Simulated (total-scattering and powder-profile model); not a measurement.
# From a cluster to a crystal: scattering by CsCaH₃

CsCaH₃ (space group Pm3̄m, No. 221); a = 4.621 Å (computed by DFT). The scattering of X-rays by spheres cut from this crystal, 2, 2.4 and 3.6 nm across, was summed over all pairs of atoms (Debye's formula). The particles keep the crystal's positions; real surfaces would relax.

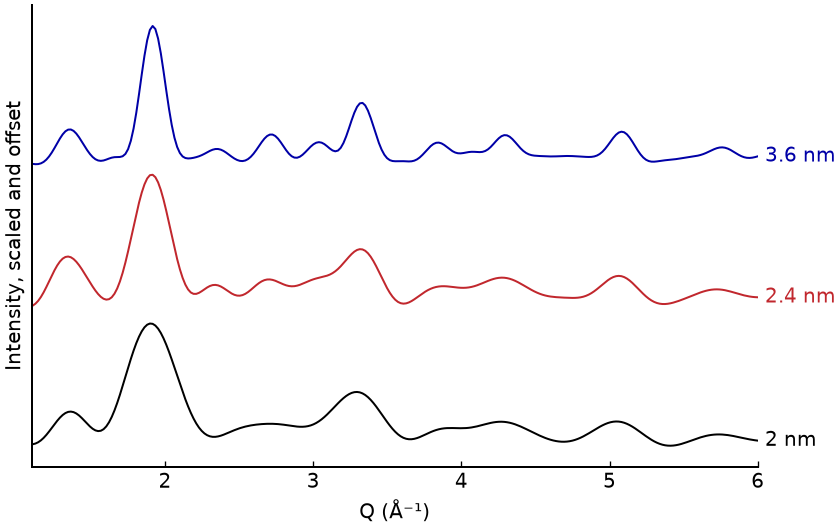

The strongest peak of the largest particle stands at 1.92 Å⁻¹. Its width at half height, counted from the valleys beside it, shrinks from 0.36 Å⁻¹ at 2 nm to 0.19 Å⁻¹ at 3.6 nm. A sphere of diameter D gives peaks about 7/D wide, 0.19 Å⁻¹ for 3.6 nm. The smallest particle has only 209 atoms, the largest 1239. With so few, the lines of the crystal become broad humps. Cut out around one atom, the smallest sphere doesn't have the crystal's composition either: it holds 33 Cs, 32 Ca and 144 H atoms. The structure is taken as given: this run doesn't tell whether it is the form that the compound takes at room conditions.
